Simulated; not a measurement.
# Infrared spectrum of TlCl from first principles

TlCl in the cubic space group Fm3̄m, with a = 6.194 Å. Zone-centre modes computed with LDA by linear response (a plane-wave cutoff of 844 eV and 8 × 8 × 8 k-points). Each line is drawn with a width of 4 cm⁻¹, chosen for the plot; the lines are those of transverse modes, and the longitudinal ones of polar modes lie higher.

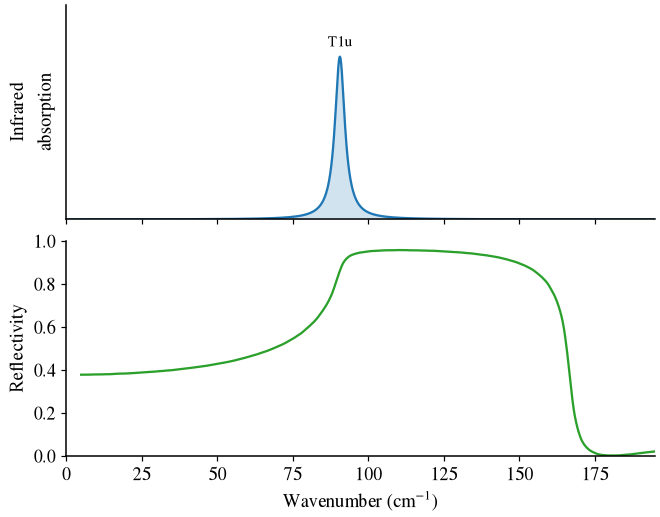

With two atoms in the primitive cell there are 3 optical modes. The two transverse ones lie at 90.6 cm⁻¹; the longitudinal one is lifted by its electric field. The vibrations raise the dielectric constant from 5.15 (electrons alone) to 17.41. By the Lyddane–Sachs–Teller relation the longitudinal partner of the single infrared mode then lies at 167 cm⁻¹. More than 80 % of the light is reflected from about 90 to 160 cm⁻¹: the reststrahlen band. The reflectivity treats each mode as an oscillator whose damping is assumed to be 2 % of its frequency.

This is not the usual form of TlCl, which has the space group Pm3̄m.

Cost of the run (DFPT phonons, LDA, TlCl, 2 atoms, k-mesh 8×8×8, cutoff 843.5 eV): 20 s of wall time on 4 threads of Arm Neoverse V2, shared host.
